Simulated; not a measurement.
# GdCoC₂: which moments are parallel?

GdCoC₂ in the orthorhombic space group Amm2. Collinear spins, PBEsol+U. Red arrows stand for moments up, blue ones for moments down; the arrows' direction in space is only a way to draw them. Other atoms are drawn small. Thin lines mark a cell that repeats in the calculation.

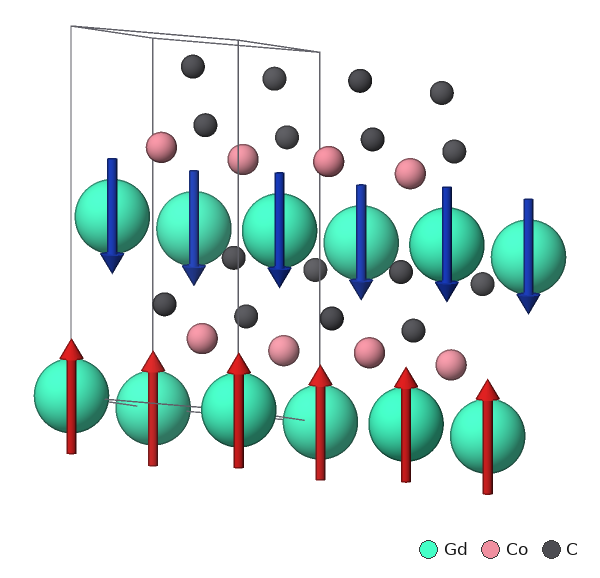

The Gd atoms carry 6.97 μB each, as the program attributes them to the atoms. Counted once each, as many moments point up as down, so the order is antiferromagnetic; the picture shows some atoms more than once. Seen from any one Gd atom, both Gd at 3.64 Å are parallel; of the 4 Gd at 3.75 Å, 2 are parallel and 2 antiparallel; both Gd at 4.48 Å are antiparallel. One run doesn't tell whether another order has a lower energy.

Run time: 21 s on 4 threads of AMD EPYC 9R45 (Zen 5), shared host (SCF, PBEsol+U, spin-polarised, GdCoC2, 8 atoms, k-mesh 12×12×6, cutoff 420 eV).
